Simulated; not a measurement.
# How Be₂C expands on heating

Be₂C (space group Fm3̄m, No. 225), with a = 4.268 Å. Computed with LDA phonons in the quasi-harmonic approximation.

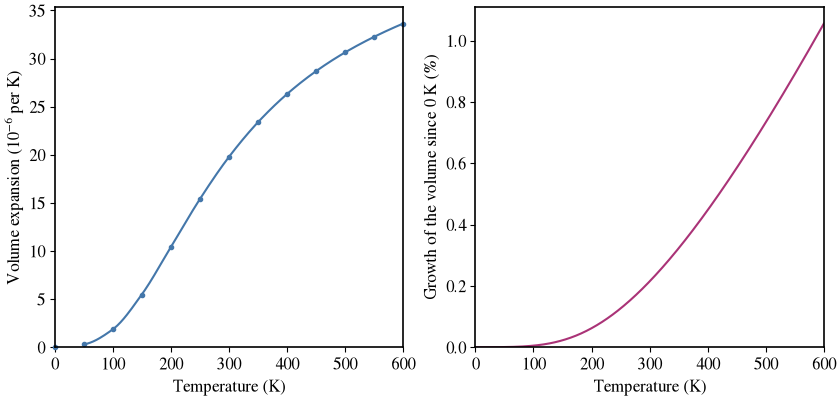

At 300 K the volume grows by 19.8 × 10⁻⁶ per kelvin, which is 6.6 × 10⁻⁶ for a length. From 0 to 600 K the volume grows by 1.06 % in all. These are quasi-harmonic values: phonons at several volumes, no other anharmonic effects.

Measured cost of this study's runs, whether or not they are used above (unnamed code, LDA, Be2C, 3 atoms), all on 4 threads of Arm Neoverse V1, shared host:

| run | k-mesh | cutoff | q-mesh | runs | wall time |
| --- | --- | --- | --- | --- | --- |
| SCF | 8×8×8 | 420 eV | – | 1 | 0.27 s |
| cell relaxation | 8×8×8 | 420 eV | – | 1 | 0.89 s |
| cell relaxation | 12×12×12 | 420 eV | – | 2 | 0.77 to 1.4 s each |
| cell relaxation | 12×12×12 | 550 eV | – | 1 | 0.83 s |
| DFPT phonons and thermal expansion | 12×12×12 | 550 eV | 4×4×4 | 1 | 6.3 min |
